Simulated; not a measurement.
# Magnetic state of NaNiO2 from several starts

Does NaNiO2 prefer parallel or opposed moments?

Main program and level: unnamed code; LDA with U = 3.6 eV on Ni d; plane-wave spin-polarised DFT, collinear, default PAW files, self-consistent single point.

## (1) Starting point

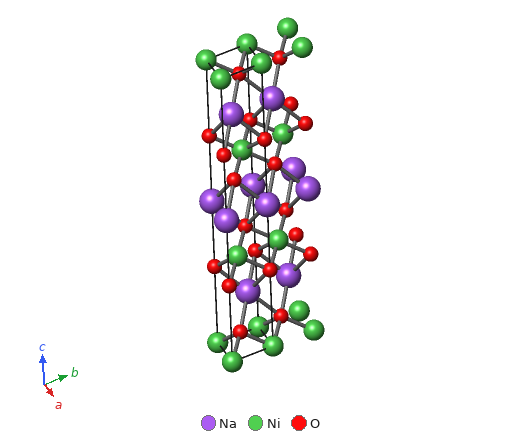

The starting structure, seen slightly off an axis (sodium purple, nickel green, oxygen red). 1×2×1 cells are drawn. This picture shows the conventional cell, with its axes. Bonds to atoms that aren't drawn are left out. Some periodic images of atoms are drawn too.

## (2) Start 1: ferro +

The first start has every moment pointing the same way.

Contents of input.yaml:

```yaml
crystal:
  lattice:
    - [1.4725919176, 0.85020134, 5.1728483878]
    - [-1.4725919176, 0.85020134, 5.1728483878]
    - [0.0, -1.70040268, 5.1728483878]
  atoms:
    - { symbol: Na, position: [0.5, 0.5, 0.5] }
    - { symbol: Ni, position: [0.0, 0.0, 0.0], spin: 2.0 }
    - { symbol: O, position: [0.26896567, 0.26896567, 0.26896567] }
    - { symbol: O, position: [0.73103433, 0.73103433, 0.73103433] }
magnetization:
  spin_polarized: true
kpoints:
  mp_grid: { grid: [10, 10, 10] }
hamiltonian:
  xc: lda
  hubbard: { sites: [{ species: Ni, l: d, u_eff: 3.6 }] }
scf:
  occupations: { method: fermi_dirac, width: 0.1 }
checkpoint:
  write: ground.run
  compress: false
  write_wavefunctions: false
  write_every: 100000
```

Run with:

```sh
dft run input.yaml --threads 2 --pin off --max-ram 5120MiB --backend cpu --events-out ev --progress --plain --runs-dir out
```

Numbers of over 12 decimals in the logs are rounded to 6 here.

Log:

```text
basis.fft_grid_basis auto: the FFT boxes are laid along the combinations [[1, 0, -1], [0, 1, -1], [0, 0, 1]] of the cell's own vectors, 2.945, 2.945 and 5.445 Å long. The dense box has 20×20×40 points. Along the cell's own vectors, as sized, it would have 40×40×40, 4.00 times as many. Of the 12 symmetry operations that the crystal satisfies within crystal.symmetry.tolerance (time reversal apart; of a slab, those that [...]
Na: projections on atomic orbitals take those of the free atom [He] 2s2 2p6 3s1, of charge +0.00 (hamiltonian.pseudopotentials.projection_atoms); the dataset's partial waves leave at most 1.8e-8 of an orbital's norm unspanned inside its sphere
Ni: projections on atomic orbitals take those of the free atom [Ne] 3s2 3p6 3d8 4s2, of charge +0.00 (hamiltonian.pseudopotentials.projection_atoms); the dataset's partial waves leave at most 1.6e-6 of an orbital's norm unspanned inside its sphere
O: projections on atomic orbitals take those of the free atom [He] 2s2 2p4, of charge +0.00 (hamiltonian.pseudopotentials.projection_atoms); the dataset's partial waves leave at most 1.9e-8 of an orbital's norm unspanned inside its sphere
Engine: dft, aarch64-unknown-linux-gnu
Pseudopotentials: kind: paw
Pseudopotential: Na, paw, valence charge 9, recommended cutoff 420 eV (normal), Na.paw
Pseudopotential: Ni, paw, valence charge 18, recommended cutoff 420 eV (normal), Ni.paw
Pseudopotential: O, paw, valence charge 6, recommended cutoff 420 eV (normal), O.paw
Functional definition: SPW92
  exchange = slater_x
  correlation = pw_c
Crystal: 4 atoms, lattice volume = 38.858 Å³
Basis set: ecut = 420 eV, 755 PW (Γ), FFT grids on a1−a3, a2−a3, a3
Bands: 25, of which v1, the nominal top of the filled ones, is band 20 counted from 1 (19 counted from 0)
Symmetry: 12 space group operations
Space group: R-3m (ITA 166), of the structure as read, at distance tolerance 3.4e-5 Å
Magnetic group: BNS 166.97 (UNI 1327), of the structure as read, at distance tolerance 3.4e-5 Å
k-points: 116 of 1000
Non-local potential: Na, projectors of the file, l = 0: 3, l = 1: 2, l = 2: 1
Non-local potential: Ni, projectors of the file, l = 0: 3, l = 1: 2, l = 2: 3, l = 3: 1
Non-local potential: O, projectors of the file, l = 0: 2, l = 1: 2, l = 2: 1
PAW form: soft (Blöchl's): semilocal exchange-correlation on the pseudo side does not see the compensation charge
PAW frozen core: Na, regenerated for the run's functional, and the local potential with it (the file was generated under x = pbe(κ = 0.804, μ = 0.219515), c = pbe(β = 0.066725))
PAW frozen core: Ni, regenerated for the run's functional, and the local potential with it (the file was generated under x = pbe(κ = 0.804, μ = 0.219515), c = pbe(β = 0.066725))
PAW frozen core: O, regenerated for the run's functional, and the local potential with it (the file was generated under x = pbe(κ = 0.804, μ = 0.219515), c = pbe(β = 0.066725))
PAW one-centre angular grid: Na, 110 points (default); XC on 64 Gauss nodes
PAW one-centre angular grid: Ni, 590 points (default); XC on 64 Gauss nodes
PAW one-centre angular grid: O, 110 points (default); XC on 64 Gauss nodes
Initial density: superposition of atomic densities (chi_scale 0.1, normalization cell, long waves kept (reshape's long-wave potential 0.11 eV rms))
Starting moments: Σ|m| = 2 μB on 1 of 4 sites
Initial wavefunctions: pseudopotential atomic-orbital guess
Functional: x = slater, c = lda
SCF iter   1: F=—  HF=-8351.197888 eV  |F-HF|=—  |Δ(HF+E_count)|=         —  Δρ=2.46e-1 (↑7.14e-2 ↓2.46e-1)  dr2=2.62e1  dr2_m=3.69e0  M=0.895 μB ∫|m|=0.911 μB  β_m=0.30  ethr=3.10e-3  ⟨swp⟩=5.4  Hψ=21700  notcnv=0
preconditioner: auto → Kerker (q_TF=auto, 2.730 Å⁻¹)  [metal: Δε(μ)=0.008 eV  Ē_g=17.740 eV  σ=0.100 eV  W_gap=0.02  n_scr=16 (ndim 8)  ℏωp=32.1 eV  f_vac=0.000  D(μ)=2.07/eV (n_scr^D=22)]
spin=Collinear: Kerker preconditioning applied to the charge; magnetization (m = ρ↑ − ρ↓) channel mixes plain (no charge-response kernel on spin).
SCF iter   2: F=—  HF=-8348.364868 eV  |F-HF|=—  |Δ(HF+E_count)|=    2.83e0  Δρ=6.81e-2 (↑6.81e-2 ↓5.09e-2)  dr2=1.84e0  dr2_m=4.02e-1  M=1.107 μB ∫|m|=1.142 μB  β_m=0.30  ethr=3.10e-3  ⟨swp⟩=3.1  Hψ=14603  notcnv=0
SCF iter   3: F=—  HF=-8348.400411 eV  |F-HF|=—  |Δ(HF+E_count)|=   3.55e-2  Δρ=4.54e-2 (↑3.44e-2 ↓4.54e-2)  dr2=6.68e-1  dr2_m=3.15e-1  M=1.001 μB ∫|m|=1.060 μB  β_m=0.30  ethr=3.10e-3  ⟨swp⟩=2.8  Hψ=11748  notcnv=0
SCF iter   4: F=—  HF=-8348.444818 eV  |F-HF|=—  |Δ(HF+E_count)|=   4.44e-2  Δρ=2.11e-2 (↑2.03e-2 ↓2.11e-2)  dr2=1.35e-1  dr2_m=1.28e-1  M=1.001 μB ∫|m|=1.077 μB  β_m=1.00  ethr=1.71e-3  ⟨swp⟩=2.8  Hψ=12245  notcnv=0
SCF iter   5: F=—  HF=-8348.526329 eV  |F-HF|=—  |Δ(HF+E_count)|=   8.15e-2  Δρ=1.53e-2 (↑1.19e-2 ↓1.53e-2)  dr2=3.09e-1  dr2_m=1.49e-3  M=1.000 μB ∫|m|=1.103 μB  β_m=1.00  ethr=3.46e-4  ⟨swp⟩=2.2  Hψ=11879  notcnv=0
SCF iter   6: F=—  HF=-8348.553564 eV  |F-HF|=—  |Δ(HF+E_count)|=   2.72e-2  Δρ=5.54e-3 (↑5.36e-3 ↓5.54e-3)  dr2=3.77e-2  dr2_m=7.26e-5  M=1.000 μB ∫|m|=1.103 μB  β_m=0.30  ethr=3.46e-4  ⟨swp⟩=2.2  Hψ=9122  notcnv=0
SCF iter   7: F=—  HF=-8348.572987 eV  |F-HF|=—  |Δ(HF+E_count)|=   1.94e-2  Δρ=8.25e-3 (↑6.54e-3 ↓8.25e-3)  dr2=5.13e-2  dr2_m=3.60e-4  M=1.000 μB ∫|m|=1.097 μB  β_m=0.30  ethr=9.67e-5  ⟨swp⟩=2.1  Hψ=10715  notcnv=0
Mixer restart at iter 7: flushing history
spin-set hold released at iteration 7 (site moments contracting): the magnetisation degrees of freedom join the quasi-Newton model from the next iteration; the mixer history was flushed
SCF iter   8: F=—  HF=-8348.585663 eV  |F-HF|=—  |Δ(HF+E_count)|=   1.27e-2  Δρ=1.92e-3 (↑1.75e-3 ↓1.92e-3)  dr2=2.67e-3  dr2_m=5.57e-5  M=1.000 μB ∫|m|=1.106 μB  β_m=0.42  ethr=9.67e-5  ⟨swp⟩=2.1  Hψ=7108  notcnv=0
SCF iter   9: F=—  HF=-8348.597847 eV  |F-HF|=—  |Δ(HF+E_count)|=   1.22e-2  Δρ=2.71e-3 (↑2.71e-3 ↓2.16e-3)  dr2=5.09e-3  dr2_m=9.95e-5  M=1.000 μB ∫|m|=1.111 μB  β_m=0.58  ethr=6.85e-6  ⟨swp⟩=2.0  Hψ=10479  notcnv=0
[...]
SCF 1 converged in 17 iterations: F = -8348.603410 eV  dr2 = 2.09e-9
  greatest PAW one-centre occupation: 1.002 electrons in one spin orbital (limit 2), on the Ni atom at site 1 (counted from 0), in its partial waves of l = 1
Symmetry: 4 space group operations
k-points: 282 of 1000
Initial density: read from a saved state, or passed on in memory by an earlier SCF of this step, an earlier step, the calling program or the single point that the run made first
Starting moments: Σ|m| = 2 μB on 1 of 4 sites; this step starts from the density that it was given
[...]
preconditioner: auto → Kerker (q_TF=auto, 2.730 Å⁻¹)  [metal: Δε(μ)=0.009 eV  Ē_g=17.078 eV  σ=0.100 eV  W_gap=0.02  n_scr=16 (ndim 8)  ℏωp=32.1 eV  f_vac=0.056  D(μ)=1.27/eV (n_scr^D=4)]
spin=Collinear: Kerker preconditioning applied to the charge; magnetization (m = ρ↑ − ρ↓) channel mixes plain (no charge-response kernel on spin).
[...]
SCF 2 converged in 7 iterations: F = -8348.603410 eV  dr2 = 8.89e-9
[...]
preconditioner: auto → Kerker (q_TF=auto, 2.730 Å⁻¹)  [metal: Δε(μ)=0.001 eV  Ē_g=17.080 eV  σ=0.100 eV  W_gap=0.00  n_scr=16 (ndim 8)  ℏωp=32.1 eV  f_vac=0.056  D(μ)=1.31/eV (n_scr^D=4)]
spin=Collinear: Kerker preconditioning applied to the charge; magnetization (m = ρ↑ − ρ↓) channel mixes plain (no charge-response kernel on spin).
[...]
SCF 3 converged in 6 iterations: F = -8348.603410 eV  dr2 = 1.58e-8
[...]
preconditioner: auto → Kerker (q_TF=auto, 2.730 Å⁻¹)  [metal: Δε(μ)=0.000 eV  Ē_g=16.811 eV  σ=0.100 eV  W_gap=0.00  n_scr=16 (ndim 8)  ℏωp=32.1 eV  f_vac=0.056  D(μ)=3.84/eV (n_scr^D=42)]
spin=Collinear: Kerker preconditioning applied to the charge; magnetization (m = ρ↑ − ρ↓) channel mixes plain (no charge-response kernel on spin).
[...]
SCF 4 converged in 7 iterations: F = -8348.603410 eV  dr2 = 3.26e-10
an SCF from another whole filling of 1 corrected shell (2 electrons), with 8 of the crystal's symmetry operations given up (282 k-points in place of 116), reached no lower state that the run goes on to. This is no proof of a minimum. Whole fillings of corrected shells: 3 of 3 tried, 0 with no close
Symmetry: 1 space group operations
k-points: 504 of 1000 (time reversal used)
[...]
preconditioner: auto → Kerker (q_TF=auto, 2.730 Å⁻¹)  [metal: Δε(μ)=0.008 eV  Ē_g=17.740 eV  σ=0.100 eV  W_gap=0.02  n_scr=16 (ndim 8)  ℏωp=32.1 eV  f_vac=0.000  D(μ)=2.08/eV (n_scr^D=22)]
spin=Collinear: Kerker preconditioning applied to the charge; magnetization (m = ρ↑ − ρ↓) channel mixes plain (no charge-response kernel on spin).
[...]
SCF iter   8: F=—  HF=-8348.603633 eV  |F-HF|=—  |Δ(HF+E_count)|=   9.22e-1  Δρ=8.09e-4 (↑5.32e-4 ↓8.09e-4)  dr2=7.08e-4  dr2_m=3.32e-5  M=1.000 μB ∫|m|=1.142 μB  β_m=0.86  ethr=1.28e-4  ⟨swp⟩=1.0  Hψ=29139  notcnv=0
SCF iter   9: F=—  HF=-8348.603518 eV  |F-HF|=—  |Δ(HF+E_count)|=   1.15e-4  Δρ=4.13e-4 (↑4.13e-4 ↓3.30e-4)  dr2=3.74e-4  dr2_m=1.25e-5  M=1.000 μB ∫|m|=1.141 μB  β_m=0.87  ethr=1.81e-6  ⟨swp⟩=2.1  Hψ=39165  notcnv=0
SCF iter  10: F=—  HF=-8348.603476 eV  |F-HF|=—  |Δ(HF+E_count)|=   4.26e-5  Δρ=5.12e-4 (↑2.91e-4 ↓5.12e-4)  dr2=2.21e-4  dr2_m=6.86e-6  M=1.000 μB ∫|m|=1.140 μB  β_m=0.93  ethr=9.60e-7  ⟨swp⟩=2.0  Hψ=34799  notcnv=0
SCF iter  11: F=—  HF=-8348.603553 eV  |F-HF|=—  |Δ(HF+E_count)|=   7.76e-5  Δρ=9.39e-4 (↑8.63e-4 ↓9.39e-4)  dr2=9.44e-4  dr2_m=1.39e-6  M=1.000 μB ∫|m|=1.140 μB  β_m=0.46  ethr=5.67e-7  ⟨swp⟩=2.0  Hψ=45144  notcnv=0  recentre
SCF iter  12: F=—  HF=-8348.603420 eV  |F-HF|=—  |Δ(HF+E_count)|=   1.34e-4  Δρ=9.51e-5 (↑7.77e-5 ↓9.51e-5)  dr2=2.47e-5  dr2_m=6.01e-7  M=1.000 μB ∫|m|=1.139 μB  β_m=0.70  ethr=5.67e-7  ⟨swp⟩=2.0  Hψ=43957  notcnv=0
SCF iter  13: F=—  HF=-8348.603411 eV  |F-HF|=—  |Δ(HF+E_count)|=   8.49e-6  Δρ=6.42e-5 (↑6.13e-5 ↓6.42e-5)  dr2=5.80e-6  dr2_m=1.44e-7  M=1.000 μB ∫|m|=1.138 μB  β_m=0.61  ethr=6.32e-8  ⟨swp⟩=2.0  Hψ=34918  notcnv=0
SCF iter  14: F=—  HF=-8348.603410 eV  |F-HF|=—  |Δ(HF+E_count)|=   7.40e-7  Δρ=3.23e-5 (↑1.35e-5 ↓3.23e-5)  dr2=7.88e-7  dr2_m=5.89e-8  M=1.000 μB ∫|m|=1.138 μB  β_m=0.80  ethr=1.49e-8  ⟨swp⟩=1.0  Hψ=25215  notcnv=0
iter 15 did not close the SCF: its close was put off for a magnetic moment that had not settled (scf_convergence_deferred on its scf_iter line)
SCF iter  15: F=-8348.603410 eV  HF=-8348.603410 eV  |F-HF|=4.63e-9  |Δ(HF+E_count)|=   9.87e-8  Δρ=6.68e-6 (↑4.84e-6 ↓6.68e-6)  dr2=1.45e-8  dr2_m=9.44e-9  M=1.000 μB ∫|m|=1.138 μB  β_m=0.90  ethr=2.56e-10  ⟨swp⟩=1.9  Hψ=65885  notcnv=0
SCF iter  16: F=-8348.603410 eV  HF=-8348.603410 eV  |F-HF|=4.12e-8  |Δ(HF+E_count)|=   1.60e-8  Δρ=6.99e-6 (↑6.61e-6 ↓6.99e-6)  dr2=4.58e-8  dr2_m=9.51e-10  M=1.000 μB ∫|m|=1.138 μB  ethr=3.71e-11  ⟨swp⟩=1.0  Hψ=72304  notcnv=0
SCF 5 converged in 16 iterations: F = -8348.603410 eV  dr2 = 4.58e-8
an SCF from ferromagnetic starting moments (0.00, 2.00, 0.00, 0.00 Bohr magnetons, atom by atom) closed no lower than the state that the run had reached (+0.00 meV in free energy), which stands; the SCF set out from the atoms and, under a Hubbard term, can stand on another filling of the shells than the run's state, so that by this SCF it is not known whether that order lies lower
SCF converged after 17 iterations
Magnetization: 1.0000 μB (20.0000 up, 19.0000 down)
Absolute magnetization: 1.1406 μB (∫|ρ↑−ρ↓|, with the PAW one-centre terms)
Spin contamination: 0.0902 ħ² per cell (⟨S²⟩ above its minimum at these occupations)
Per-site moments (μB) at R_I (Å): [(0.00593939, 0.959595), (0.965298, 0.813489), (-0.0052521, 0.813489), (-0.0052521, 0.813489)]
Free energy (F): -8348.603410 eV
Harris-Foulkes:  -8348.603410 eV  (|F-HF|=1.62e-9)
Internal energy: -8348.538907 eV  (E = F + TS)
E sigma→0 (E₀):  -8348.571159 eV
Entropy (-TS):   -0.064503 eV (-16.126 meV/atom)
Fermi energy:    9.401930 eV
--- Per-component energies (eV) ---
  E_band       = -591.193261
  E_kinetic    = 746.225770
  E_local      = -6222.453154  (includes V_loc(G=0)·N_el)
  E_nonlocal   = 854.154066
  E_hartree    = 2508.729154
  E_xc         = -267.162064
  E_vxc        = -344.852913  (∫ρ·V_xc dr)
  E_hubbard    = 1.402959  (on-site DFT+U / exact-exchange correction)
  E_vhub       = -12.134103  (the Hubbard potential's part of the band-sum identity)
  E_paw        = -2096.863065  (= ΣΔE_a)
  E_vpaw       = -629.600472  (= ΣTr[D̂ρ^β])
  E_aug_tail   = 0.005506  (compensation charges beyond the density's cutoff)
  E_ewald      = -3873.346932
  E_core_change = 0.768853  (= ΣΔE_core)
  E_smearing   = -0.064503  (= −TS)
  E_closure    = 0.000000  (closes the sum)
  Σ components = -8348.603410   (vs F -8348.603410, Δ=0.00e0)
Occupation matrices written to <dir>
```

Run time: 4.4 min. Hardware: 2 threads of Arm Neoverse V2, shared host; peak memory 1.6 GiB.

Site moment by atom:

```tsv
atom	site moment (μB)
Na1	0.006
Ni2	0.965
O3	-0.005
O4	-0.005
```

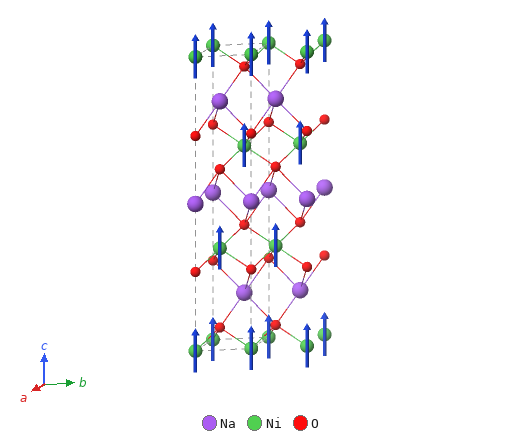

Site moment as arrows, the longest 0.965 μB. Up and down stand for the sign. Arrows give size and sign along the axis of quantisation, drawn up and down the page. Bonds to atoms that aren't drawn are left out. 1×2×1 conventional cells are drawn. Some periodic images of atoms are drawn too.

The run ends ferromagnetic, with moments up to 0.965 μB.

## (3) Run 2 (antiferro q=(1/2,1/2,1/2) +−)

Wavevectors q are in fractions of the reciprocal vectors of the first cell as typed.

Opposed moments come next; the k mesh has the same density, so that energies compare.

The shells start from the occupation matrices of the lowest run so far, in the hope that the orders share one orbital state.

This order needs a doubled cell of 8 atoms.

Contents of input.yaml:

```yaml
crystal:
  lattice:
    - [2.9451838352, 1.70040268, 10.3456967756]
    - [0.0, 1.70040268, 10.3456967756]
    - [1.4725919176, -0.85020134, 10.3456967756]
  atoms:
    - { symbol: Na, position: [0.75, 0.5, 0.5] }
    - { symbol: Na, position: [0.25, 0.5, 0.5] }
    - { symbol: Ni, position: [0.0, 0.0, 0.0], spin: 2.0 }
    - { symbol: Ni, position: [0.5, 0.0, 0.0], spin: -2.0 }
    - { symbol: O, position: [0.865517165, 0.26896567, 0.26896567] }
    - { symbol: O, position: [0.365517165, 0.26896567, 0.26896567] }
    - { symbol: O, position: [0.634482835, 0.73103433, 0.73103433] }
    - { symbol: O, position: [0.134482835, 0.73103433, 0.73103433] }
magnetization:
  spin_polarized: true
kpoints:
  mp_grid: { grid: [5, 10, 10] }
hamiltonian:
  xc: lda
  hubbard:
    occupation_matrices:
      a1_more:
        matrix:
          - [0.9935, 0.0, 0.0, 0.0, 0.0]
          - [0.0, 0.8839, 0.0, 0.0, 0.0782]
          - [0.0, 0.0, 0.8839, 0.0782, 0.0]
          - [0.0, 0.0, 0.0782, 0.9356, 0.0]
          - [0.0, 0.0782, 0.0, 0.0, 0.9356]
      a1_less:
        matrix:
          - [0.9919, 0.0, 0.0, 0.0, 0.0]
          - [0.0, 0.6004, 0.0, 0.0, 0.3176]
          - [0.0, 0.0, 0.6004, 0.3176, 0.0]
          - [0.0, 0.0, 0.3176, 0.7372, 0.0]
          - [0.0, 0.3176, 0.0, 0.0, 0.7372]
    sites:
      - { site: 2, l: d, u_eff: 3.6, starting_ns: [{ spin: up, occupation_matrix: a1_more }, { spin: down, occupation_matrix: a1_less }] }
      - { site: 3, l: d, u_eff: 3.6, starting_ns: [{ spin: up, occupation_matrix: a1_less }, { spin: down, occupation_matrix: a1_more }] }
scf:
  occupations: { method: fermi_dirac, width: 0.1 }
  lower_state_search: "off"
checkpoint:
  write: ground.run
  compress: false
  write_wavefunctions: false
  write_every: 100000
```

Log:

```text
[...]
Crystal: 8 atoms, lattice volume = 77.717 Å³
Basis set: ecut = 420 eV, 1493 PW (Γ), FFT grids on a1−a3, a2−a3, a3
Bands: 50, of which v1, the nominal top of the filled ones, is band 39 counted from 1 (38 counted from 0)
Symmetry: 12 space group operations
[...]
k-points: 58 of 500
[...]
Starting moments: Σ|m| = 4 μB on 2 of 8 sites
Starting magnetic order: antiferromagnet; a translation exchanges its spin sublattices: spin-degenerate at every k-point
[...]
SCF iter   1: F=—  HF=-16703.195166 eV  |F-HF|=—  |Δ(HF+E_count)|=         —  Δρ=1.62e-1 (↑1.62e-1 ↓1.62e-1)  dr2=4.18e1  dr2_m=5.80e0  M=0.000 μB ∫|m|=1.866 μB  β_m=0.30  ethr=3.10e-3  ⟨swp⟩=5.6  Hψ=9865  notcnv=0  defer=47
[...]
SCF iter  19: F=-16697.199107 eV  HF=-16697.199107 eV  |F-HF|=6.51e-9  |Δ(HF+E_count)|=   1.07e-8  Δρ=1.37e-6 (↑1.37e-6 ↓1.37e-6)  dr2=6.05e-9  dr2_m=1.53e-10  M=0.000 μB ∫|m|=2.259 μB  ethr=4.27e-11  ⟨swp⟩=1.0  Hψ=7450  notcnv=0
SCF 1 converged in 19 iterations: F = -16697.199107 eV  dr2 = 6.05e-9
[...]
SCF converged after 19 iterations
an eigenvalue changed by more than its tolerance at an iteration that met the thresholds in force, so the SCF went on 1 time: the last check found none over its tolerance
Magnetization: 0.0000 μB (39.0000 up, 39.0000 down)
Absolute magnetization: 2.2650 μB (∫|ρ↑−ρ↓|, with the PAW one-centre terms)
[...]
Per-site moments (μB) at R_I (Å): [(0, 0.959595), (-2.7001418703750057e-16, 0.959595), (0.959463, 0.813489), (-0.959463, 0.813489), (0.00489212, 0.813489), (-0.00489212, 0.813489), (-0.00489212, 0.813489), (0.00489212, 0.813489)]
Free energy (F): -16697.199107 eV
[...]
Internal energy: -16697.066453 eV  (E = F + TS)
E sigma→0 (E₀):  -16697.132780 eV
Entropy (-TS):   -0.132654 eV (-16.582 meV/atom)
Fermi energy:    9.391628 eV
[...]
--- Specified on-site occupations, and those of the state reported ---
  electrons in the specified blocks: 16.5992 specified, 16.6013 found
  site 3 (l=d) ↑: largest change of an orbital's occupation 0.0021; electrons 3.6671 specified, 3.6705 found; spectral distance 0.0025
  site 2 (l=d) ↓: largest change of an orbital's occupation 0.0021; electrons 3.6671 specified, 3.6705 found; spectral distance 0.0025
[...]
Occupation matrices written to <dir>
```

The job ended after 13 s (2 threads; peak memory 0.59 GiB).

Site moment by atom:

```tsv
atom	site moment (μB)
Na1	0.000
Na2	0.000
Ni3	0.959
Ni4	-0.959
O5	0.005
O6	-0.005
O7	-0.005
O8	0.005
```

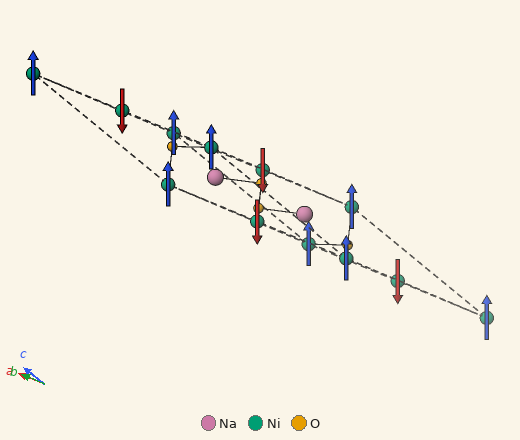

Site moment as arrows, the longest 0.959 μB. Up and down stand for the sign. Arrows give size and sign along the axis of quantisation, drawn up and down the page. The two directions have two colours. Bonds to atoms that aren't drawn are left out. Some periodic images of atoms are drawn too.

The run ends antiferromagnetic, with moments up to 0.959 μB, 0.964 meV an atom above the first run in free energy.

[end of part 1 of 2]

[Logs and program files are shortened in this print: banners, set-up blocks, solver, clock and traceback lines can be left out without a mark of their own.]

[Logs are printed without paths, hosts, clocks, repeated set-up lines and the standing remarks that a program may print on its own settings, such as how far it seeks lower states.]

[Hosts, paths, dates, database ids (printed as entryN), source tags and the programs' standing remarks are cut or masked in the printed files.]

[Where a cell is said to come from a database of computed structures, the database is the Materials Project.]
